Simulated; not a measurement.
# ZnCu₂SnS₄: what Al Kα photoemission sees of the valence band

ZnCu₂SnS₄ in the tetragonal space group I4̄, with a = 5.434 Å and c = 10.850 Å. An LDA+U calculation by the program (a plane-wave cutoff of 420 eV and 6 × 6 × 6 k-points); the density of states was taken on 12 × 12 × 12 k-points. An effective U acts on Cu d (6 eV). Each shell's density of states is weighted with its atomic cross section and its angular factor (linearly polarised light, analyser at 10°) and broadened (Gaussian of 0.35 eV, Lorentzian of 0.2 eV growing by 0.03 eV per eV of depth).

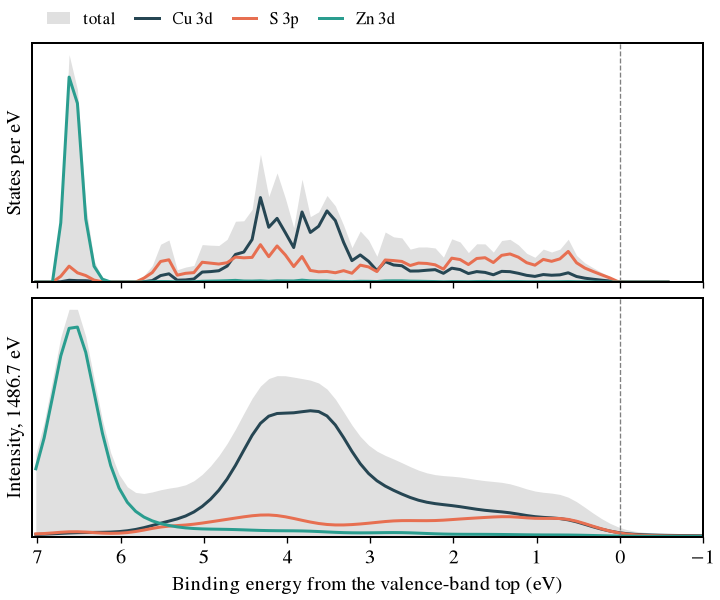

Of the filled states in the plot 36 % are S 3p, but they give 15 % of the intensity that these states yield at 1486.7 eV, since their cross section per electron is small. In the plot the spectrum peaks at 4.1 eV (Cu 3d, 77 %) and 6.6 eV (Zn 3d, 92 %). Other strong lines lie outside the plot: S 3s at 12.5 eV and Sn 4d at 21.6 eV. Measured levels of such inner shells lie deeper. Spin–orbit coupling, left out here, splits the Sn 4d line. Deeper filled states (mostly S 3p, near 7.5 eV) aren't shown.

The levels are Kohn–Sham ones, so measured peaks can lie elsewhere, and satellites and background are missing. Spin–orbit coupling is left out; with Sn it would split and shift some states.

Cost of the run (SCF, bands and DOS, LDA+U, ZnCu2SnS4, 8 atoms, k-mesh 6×6×6, cutoff 420 eV, dense mesh 12×12×12): 31 s of wall time on 4 threads of AMD EPYC 9B45 (Zen 5), shared host.
